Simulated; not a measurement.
## ZrO2 (Pca2_1): V_O (site 2), q = 0

How does the lattice of ZrO2 (Pca2_1) respond to V_O (site 2) at charge 0, and which states lie at the filling edge? The model is a cell of 96 host atoms with 1 O taken out.

Program: an electronic-structure code. Level of theory: plane-wave PAW DFT, PBEsol; relaxation and single points of a defect supercell. Results are calculated unless marked as measured.

## 1. Starting point

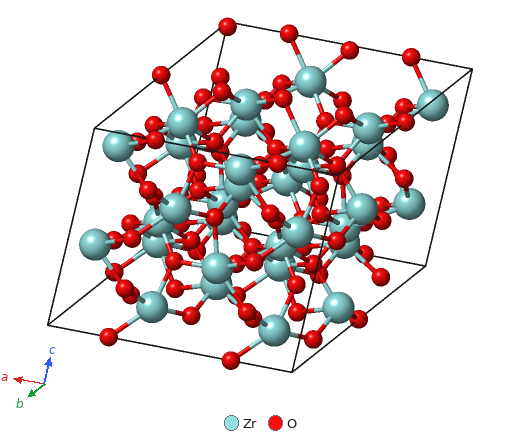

The starting structure, seen from a free direction (zirconium light teal, oxygen red). Bonds to atoms that aren't drawn are left out. Some periodic images of atoms are drawn too.

The cell holds 95 atoms: 32 Zr and 63 O. Cell: a = 10.514 Å, b = 11.386 Å, c = 10.141 Å, α = 90.0°, β = 90.0°, γ = 62.5°. It derives from ZrO2 (space group Pca2_1). Nearest the centre at fractional (0.269, 0.731, 0.500): Zr4 at 2.13 Å, Zr32 at 2.13 Å, Zr29 at 2.24 Å, Zr1 at 2.25 Å, O41 at 2.53 Å, O33 at 2.54 Å, O9 at 2.54 Å, O90 at 2.66 Å.

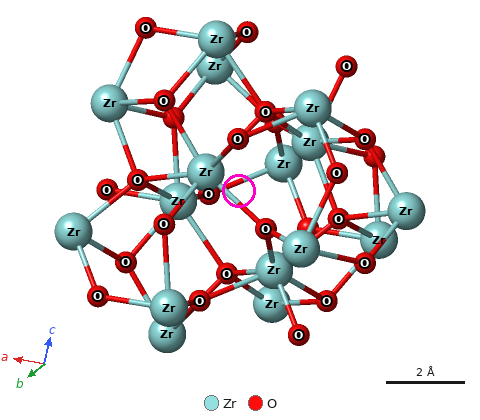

The atoms within 5 Å of the centre. A ring marks the centre wherever it is empty.

Screening for the image-charge correction: ε∞ = (5.41, 5.73, 5.43), ε0 = (22.67, 29.02, 27.41), from a response run on this crystal (DFPT, PBEsol) at that run's own cell.

The cell's shortest repeat is 10.1 Å.

## 2. Geometry, PBEsol

Each atom starts 0.05 Å or so off its site in a random direction. Forces are taken at one point at (¼, ¼, ¼).

The input, q0.relax/input.yaml:

```yaml
crystal:
  lattice:
    - [5.25687232, 0.0, 0.0]
    - [5.25687232, 10.1001496, 0.0]
    - [0.0, 0.0, 5.07055471]
  atoms:
    - { symbol: Zr, position: [0.16486166, 0.86641349, 0.74732522] }
    - { symbol: Zr, position: [0.66486166, 0.36641349, 0.74732522] }
    - { symbol: Zr, position: [0.39768863, 0.13358651, 0.74732522] }
    - { symbol: Zr, position: [0.89768863, 0.63358651, 0.74732522] }
    - { symbol: Zr, position: [0.33513834, 0.63358651, 0.24732522] }
    - { symbol: Zr, position: [0.83513834, 0.13358651, 0.24732522] }
    - { symbol: Zr, position: [0.10231137, 0.36641349, 0.24732522] }
    - { symbol: Zr, position: [0.60231137, 0.86641349, 0.24732522] }
    - { symbol: O, position: [0.500915, 0.73094175, 0.50007719] }
    - { symbol: O, position: [1.000915, 0.23094175, 0.50007719] }
    - { symbol: O, position: [0.40211746, 0.96502243, 0.60859858] }
    - { symbol: O, position: [0.90211746, 0.46502243, 0.60859858] }
    - { symbol: O, position: [0.33216231, 0.53497757, 0.60859858] }
    - { symbol: O, position: [0.83216231, 0.03497757, 0.60859858] }
    - { symbol: O, position: [0.4627985, 0.26905825, 0.50007719] }
    - { symbol: O, position: [0.9627985, 0.76905825, 0.50007719] }
    - { symbol: O, position: [0.16783769, 0.96502243, 0.10859858] }
    - { symbol: O, position: [0.66783769, 0.46502243, 0.10859858] }
    - { symbol: O, position: [-0.000915, 0.76905825, 7.719e-05] }
    - { symbol: O, position: [0.499085, 0.26905825, 7.719e-05] }
    - { symbol: O, position: [0.09788254, 0.53497757, 0.10859858] }
    - { symbol: O, position: [0.59788254, 0.03497757, 0.10859858] }
    - { symbol: O, position: [0.0372015, 0.23094175, 7.719e-05] }
    - { symbol: O, position: [0.5372015, 0.73094175, 7.719e-05] }
  supercell: [2, 1, 2]
  defects: [{ vacancy: 47 }]
basis:
  ecutwfc: 420
  xc_grid: 2
hamiltonian:
  xc: pbesol
  pseudopotentials: { kind: paw, paw: { folder: soft_1 }, xc_functional: pbe }
kpoints:
  mp_grid: { grid: [1, 1, 1], shift: [0.25, 0.25, 0.25] }
scf:
  occupations: { method: fixed }
  max_iter: 60
output:
  forces: true
  charged_corrections:
    epsilon: [5.41, 5.73, 5.43]
    static_epsilon: [22.67, 29.02, 27.41]
relax:
  f_tol: 0.02
  max_steps: 80
  random_displacement: { amplitude: 0.05, seed: 4617 }
checkpoint:
  write: "../q0.relax.run"
  compress: false
  write_wavefunctions: true
  write_every: 100000
```

Launch:

```console
dft run input.yaml --threads 8 --pin off --max-ram 15073MiB --backend cpu --events-out ev --progress --plain --runs-dir out
```

Numbers of over 12 decimals in the logs are rounded to 6 here.

The program printed:

```text
[... repeated set-up lines and file paths are left out, and long positions are rounded to six places ...]
Engine: dft, aarch64-unknown-linux-gnu
Pseudopotentials: kind: paw
Pseudopotential: Zr, paw, valence charge 12, recommended cutoff 420 eV (normal), soft_1/Zr.paw
Pseudopotential: O, paw, valence charge 6, recommended cutoff 420 eV (normal), soft_1/O.paw
Functional definition: PBEsol
  exchange = pbesol_x
  correlation = pbesol_c
Crystal: 95 atoms, lattice volume = 1076.888 Å³
Basis set: ecut = 420 eV, 21045 PW (Γ), exchange–correlation on 144×160×144 points (8 copies of the dense FFT grid, shifted against one another)
Bands: 476, of which v1, the nominal top of the filled ones, is band 381 counted from 1 (380 counted from 0)
Symmetry: 1 space group operations
k-points: 1
Non-local potential: Zr, projectors of the file, l = 0: 3, l = 1: 2, l = 2: 2, l = 3: 1
Non-local potential: O, projectors of the file, l = 0: 2, l = 1: 2, l = 2: 1
PAW form: soft (Blöchl's): semilocal exchange-correlation on the pseudo side does not see the compensation charge
PAW frozen core: Zr, regenerated for the run's functional, and the local potential with it (the file was generated under x = pbe(κ = 0.804, μ = 0.219515), c = pbe(β = 0.066725))
PAW frozen core: O, regenerated for the run's functional, and the local potential with it (the file was generated under x = pbe(κ = 0.804, μ = 0.219515), c = pbe(β = 0.066725))
PAW one-centre angular grid: Zr, 590 points (default); XC on 64 Gauss nodes
PAW one-centre angular grid: O, 110 points (default); XC on 64 Gauss nodes
Initial density: superposition of atomic densities (chi_scale 0.1, normalization cell, long waves kept (reshape's long-wave potential 0.30 eV rms))
Initial wavefunctions: pseudopotential atomic-orbital guess
Functional: x = pbesol(κ = 0.804, μ = 0.123457), c = pbesol(β = 0.046)
SCF iter   1: F=—  HF=-167620.617093 eV  |F-HF|=—  |Δ(HF+E_count)|=         —  Δρ=5.28e-2  dr2=2.82e1  ethr=3.10e-3  ⟨swp⟩=4.0  Hψ=1452  notcnv=0  defer=92
preconditioner: auto → Resta (q_TF=auto, 2.575 Å⁻¹)  ε∞=4.2  [insulator: Δε(μ)=1.865 eV  Ē_g=16.712 eV  n_scr=320 (ndim 8)  ℏωp=29.9 eV  f_vac=0.000  ε∞_Penn≈4.2]
SCF iter   2: F=—  HF=-167618.441587 eV  |F-HF|=—  |Δ(HF+E_count)|=    2.18e0  Δρ=3.08e-2  dr2=8.32e0  ethr=3.10e-3  ⟨swp⟩=2.0  Hψ=513  notcnv=0  defer=91
SCF iter   3: F=—  HF=-167618.008189 eV  |F-HF|=—  |Δ(HF+E_count)|=   4.33e-1  Δρ=1.25e-2  dr2=1.72e0  ethr=1.09e-3  ⟨swp⟩=2.0  Hψ=705  notcnv=0  defer=91
SCF iter   4: F=—  HF=-167617.725065 eV  |F-HF|=—  |Δ(HF+E_count)|=   2.83e-1  Δρ=3.51e-3  dr2=1.04e-1  ethr=2.26e-4  ⟨swp⟩=3.0  Hψ=642  notcnv=0  defer=93
SCF iter   5: F=—  HF=-167617.751582 eV  |F-HF|=—  |Δ(HF+E_count)|=   2.65e-2  Δρ=1.12e-3  dr2=1.18e-2  ethr=1.36e-5  ⟨swp⟩=3.0  Hψ=588  notcnv=0  defer=93
SCF iter   6: F=—  HF=-167617.757367 eV  |F-HF|=—  |Δ(HF+E_count)|=   5.78e-3  Δρ=7.80e-4  dr2=5.30e-3  ethr=1.55e-6  ⟨swp⟩=2.0  Hψ=640  notcnv=0  defer=93
SCF iter   7: F=—  HF=-167617.758491 eV  |F-HF|=—  |Δ(HF+E_count)|=   1.12e-3  Δρ=1.67e-4  dr2=2.34e-4  ethr=6.96e-7  ⟨swp⟩=2.0  Hψ=684  notcnv=0  defer=93
SCF iter   8: F=—  HF=-167617.758667 eV  |F-HF|=—  |Δ(HF+E_count)|=   1.76e-4  Δρ=3.82e-5  dr2=1.69e-5  ethr=3.07e-8  ⟨swp⟩=2.0  Hψ=707  notcnv=0  defer=93
SCF iter   9: F=-167617.758673 eV  HF=-167617.758675 eV  |F-HF|=1.95e-6  |Δ(HF+E_count)|=   7.53e-6  Δρ=2.05e-5  dr2=3.91e-6  ethr=1.31e-9  ⟨swp⟩=4.0  Hψ=1365  notcnv=0
SCF 1 converged in 9 iterations: F = -167617.758673 eV  dr2 = 3.91e-6
  greatest PAW one-centre occupation: 0.996 electrons in one spin orbital (limit 2), on the Zr atom at site 47 (counted from 0), in its partial waves of l = 0
relax step   1: F+E_penalty+E_count = -167617.75867291 eV  Δ(F+E_penalty+E_count) = +0.000e0 eV  max|allowed force component| = 1.865e0 eV/Å  Δτ_max = 0.0000 Å  (9 SCF iters, dr2 threshold 1.00e-5 eV, accepted)
[... the SCF cycles and remarks between the steps are left out from here to the last step ...]
relax step   2: F+E_penalty+E_count = -167619.09019400 eV  Δ(F+E_penalty+E_count) = -1.332e0 eV  max|allowed force component| = 9.172e-1 eV/Å  Δτ_max = 0.1178 Å  (6 SCF iters, dr2 threshold 1.00e-4 eV, accepted)
relax step   3: F+E_penalty+E_count = -167619.77184859 eV  Δ(F+E_penalty+E_count) = -6.817e-1 eV  max|allowed force component| = 1.813e-1 eV/Å  Δτ_max = 0.0822 Å  (6 SCF iters, dr2 threshold 5.26e-5 eV, accepted)
relax step   4: F+E_penalty+E_count = -167619.78784879 eV  Δ(F+E_penalty+E_count) = -1.600e-2 eV  max|allowed force component| = 1.717e-1 eV/Å  Δτ_max = 0.0592 Å  (7 SCF iters, dr2 threshold 2.05e-6 eV, accepted)
relax step   5: F+E_penalty+E_count = -167619.79910950 eV  Δ(F+E_penalty+E_count) = -1.126e-2 eV  max|allowed force component| = 5.638e-2 eV/Å  Δτ_max = 0.0292 Å  (6 SCF iters, dr2 threshold 1.84e-6 eV, accepted)
relax step   6: F+E_penalty+E_count = -167619.80017591 eV  Δ(F+E_penalty+E_count) = -1.066e-3 eV  max|allowed force component| = 5.055e-2 eV/Å  Δτ_max = 0.0091 Å  (7 SCF iters, accepted)
relax step   7: F+E_penalty+E_count = -167619.80039956 eV  Δ(F+E_penalty+E_count) = -2.237e-4 eV  max|allowed force component| = 2.372e-2 eV/Å  Δτ_max = 0.0068 Å  (6 SCF iters, accepted)
SCF iter   1: F=—  HF=-167619.799354 eV  |F-HF|=—  |Δ(HF+E_count)|=         —  Δρ=1.50e-4  dr2=1.54e-4  ethr=2.02e-7  ⟨swp⟩=5.0  Hψ=907  notcnv=0  defer=93
SCF iter   2: F=—  HF=-167619.799329 eV  |F-HF|=—  |Δ(HF+E_count)|=   2.51e-5  Δρ=7.52e-5  dr2=3.35e-5  ethr=2.02e-8  ⟨swp⟩=3.0  Hψ=769  notcnv=0  defer=87
SCF iter   3: F=—  HF=-167619.800641 eV  |F-HF|=—  |Δ(HF+E_count)|=   1.31e-3  Δρ=3.15e-5  dr2=7.95e-6  ethr=4.39e-9  ⟨swp⟩=2.0  Hψ=650  notcnv=0  defer=87
SCF iter   4: F=—  HF=-167619.800640 eV  |F-HF|=—  |Δ(HF+E_count)|=   1.30e-6  Δρ=6.60e-6  dr2=3.88e-7  ethr=1.04e-9  ⟨swp⟩=2.0  Hψ=635  notcnv=0  defer=87
SCF iter   5: F=-167619.800640 eV  HF=-167619.800640 eV  |F-HF|=7.77e-9  |Δ(HF+E_count)|=   1.62e-8  Δρ=1.80e-6  dr2=3.15e-8  ethr=1.31e-11  ⟨swp⟩=4.0  Hψ=1592  notcnv=0
SCF 8 converged in 5 iterations: F = -167619.800640 eV  dr2 = 3.15e-8
relax step   8: F+E_penalty+E_count = -167619.80063982 eV  Δ(F+E_penalty+E_count) = -2.403e-4 eV  max|allowed force component| = 2.455e-3 eV/Å  Δτ_max = 0.0026 Å  (5 SCF iters, accepted)
NSCF: frozen V_eff on 1 k-points
the band table was solved once a step of the walk had ended and its energy, with any forces and stress, was formed, with the checks that follow a solve (1955 applications of the Hamiltonian). They found nothing against the state; [...]
SCF converged after 5 iterations
Free energy (F): -167619.800640 eV
Harris-Foulkes:  -167619.800640 eV  (|F-HF|=7.77e-9)
Internal energy: -167619.800640 eV  (E = F + TS)
E sigma→0 (E₀):  -167619.800640 eV
Fermi energy:    13.471737 eV
--- Per-component energies (eV) ---
  E_band       = -2489.473375
  E_kinetic    = 20779.633800
  E_local      = -36849.175002  (includes V_loc(G=0)·N_el)
  E_nonlocal   = 5668.446264
  E_hartree    = 12646.697841
  E_xc         = -9429.010389
  E_vxc        = -11628.040768  (∫ρ·V_xc dr)
  E_paw        = -102981.352713  (= ΣΔE_a)
  E_vpaw       = -5753.783800  (= ΣTr[D̂ρ^β])
  E_aug_tail   = 0.048133  (compensation charges beyond the density's cutoff)
  E_ewald      = -57462.614784
  E_core_change = 7.526210  (= ΣΔE_core)
  E_smearing   = -0.000000  (= −TS)
  E_closure    = -0.000000  (closes the sum)
  Σ components = -167619.800640   (vs F -167619.800640, Δ=0.00e0)
--- Forces (eV/Å), atoms counted from 1 ---
  atom   1  Zr    -0.00082744     0.00048207    -0.00044903
  atom   2  Zr    -0.00033514     0.00103103    -0.00018783
  [... 1 atom left out ...]
  atom   4  Zr     0.00103669     0.00010183     0.00046604
  [... 4 atoms left out ...]
  atom   9  O      0.00107795     0.00042667    -0.00010604
  [... 19 atoms left out ...]
  atom  29  Zr     0.00043977     0.00031168     0.00046120
  [... 2 atoms left out ...]
  atom  32  Zr     0.00001256     0.00016569     0.00093609
  atom  33  O     -0.00020346    -0.00016652     0.00056336
  [... 7 atoms left out ...]
  atom  41  O     -0.00113532     0.00108748    -0.00083406
  [... 1 atom left out ...]
  atom  43  O     -0.00029741     0.00096054    -0.00008584
  [... 46 atoms left out ...]
  atom  90  O     -0.00078226     0.00075762    -0.00028803
  [... 1 atom left out ...]
  atom  92  O      0.00059057     0.00019876     0.00049487
  [... 3 atoms left out ...]
  max |Σ_I F_I| component: 6.87e-5 eV/Å
--- Band table (eV) ---
  k-point 0: bands = ["-36.3610", "-36.3504", "-36.3455", "-36.3344", [... 468 left out ...] "17.8140", "17.8740", "17.9031", "17.9636"]
--- Relaxed structure (8 steps of the walk, 8 accepted, 0 SCFs on fresh bases) ---
  F+E_penalty+E_count = -167619.80063982 eV   max|allowed force component| = 2.455e-3 eV/Å
  atoms:
    - { symbol: Zr, position: [0.082299, 0.867106, 0.374965] }
    - { symbol: Zr, position: [0.332946, 0.366126, 0.372501] }
    [... 1 atom left out ...]
    - { symbol: Zr, position: [0.446960, 0.634195, 0.373997] }
    [... 4 atoms left out ...]
    - { symbol: O, position: [0.251642, 0.727728, 0.258540] }
    [... 19 atoms left out ...]
    - { symbol: Zr, position: [0.166256, 0.630475, 0.625626] }
    [... 2 atoms left out ...]
    - { symbol: Zr, position: [0.302973, 0.865845, 0.620738] }
    - { symbol: O, position: [0.251799, 0.730083, 0.743142] }
    [... 7 atoms left out ...]
    - { symbol: O, position: [0.086253, 0.960788, 0.556082] }
    [... 1 atom left out ...]
    - { symbol: O, position: [0.006026, 0.765249, 0.499937] }
    [... 46 atoms left out ...]
    - { symbol: O, position: [0.496916, 0.769323, 0.500077] }
    [... 1 atom left out ...]
    - { symbol: O, position: [0.543222, 0.538115, 0.557046] }
    [... 3 atoms left out ...]
```

It took 1.8 min on 8 threads of Arm Neoverse V2, shared host; peak memory 3 GiB; 14 min of CPU time.

The steps of the relaxation:

| step | energy less that of the first step (eV) | largest force component (eV/Å) |
| --- | --- | --- |
| 1 | 0.0000 | 1.8649 |
| 2 | -1.3315 | 0.9172 |
| 3 | -2.0132 | 0.1813 |
| 4 | -2.0292 | 0.1717 |
| 5 | -2.0404 | 0.0564 |
| 6 | -2.0415 | 0.0506 |
| 7 | -2.0417 | 0.0237 |
| 8 | -2.0420 | 0.0025 |

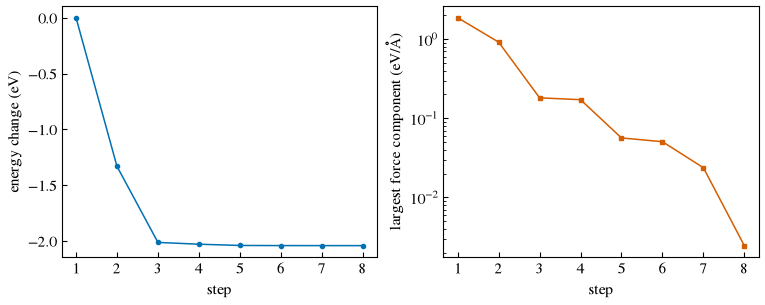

Energy and largest force along the relaxation.

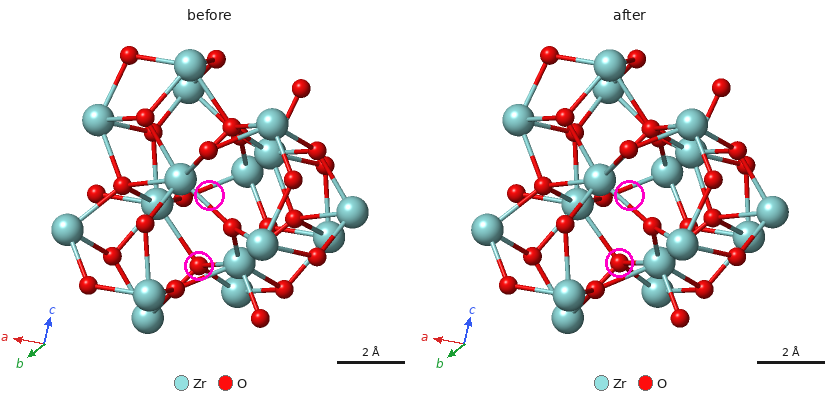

Before and after: the atoms that start within 5 Å of the centre. O9, which moves most, is ringed if it is among them. A ring with no atom in it marks the empty centre.

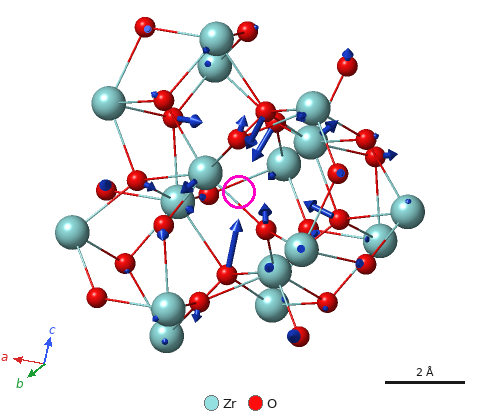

Displacements in the relaxation from the typed sites near the centre, exaggerated, the mean shift taken out; the longest in the cell stands for 0.09 Å. A ring marks the centre wherever it is empty.

The atoms that moved most (Å, from the sites as typed, ahead of the random displacement, the mean shift of all atoms taken out):

| atom | dx | dy | dz | length |
| --- | --- | --- | --- | --- |
| O9 | 0.000 | -0.027 | 0.084 | 0.088 |
| O33 | 0.014 | -0.003 | -0.072 | 0.073 |
| O42 | 0.023 | 0.044 | -0.045 | 0.067 |
| O43 | 0.053 | -0.033 | -0.003 | 0.062 |
| O92 | -0.039 | 0.037 | 0.026 | 0.060 |
| O61 | 0.014 | 0.039 | 0.024 | 0.047 |
| O41 | 0.007 | -0.037 | 0.016 | 0.041 |
| Zr29 | -0.025 | -0.026 | 0.018 | 0.041 |

The largest force component ends at 0.0025 eV/Å, within the tolerance of 0.02 eV/Å. The energy fell by 2.04 eV, counted from the randomly displaced start.

Neighbours of the ideal centre at the end:

| atom | distance (Å) |
| --- | --- |
| Zr4 | 2.111 |
| Zr32 | 2.122 |
| Zr1 | 2.246 |
| Zr29 | 2.286 |
| O9 | 2.457 |
| O33 | 2.472 |
| O41 | 2.493 |
| O43 | 2.603 |
| O90 | 2.631 |

(Continued in part 2 of 2.)

[Logs are printed without paths, hosts, clocks, repeated set-up lines and the standing remarks that a program may print on its own settings, such as how far it seeks lower states.]

[Hosts, paths, dates, database ids (printed as entryN), source tags and the programs' standing remarks are cut or masked in the printed files.]

[A defect's name tells the site on which it was built; relaxed atoms can leave that site.]

[For some hosts the program warned that the k-mesh of the response run may be too coarse for force constants and the static dielectric constant; such warnings are not shown here.]
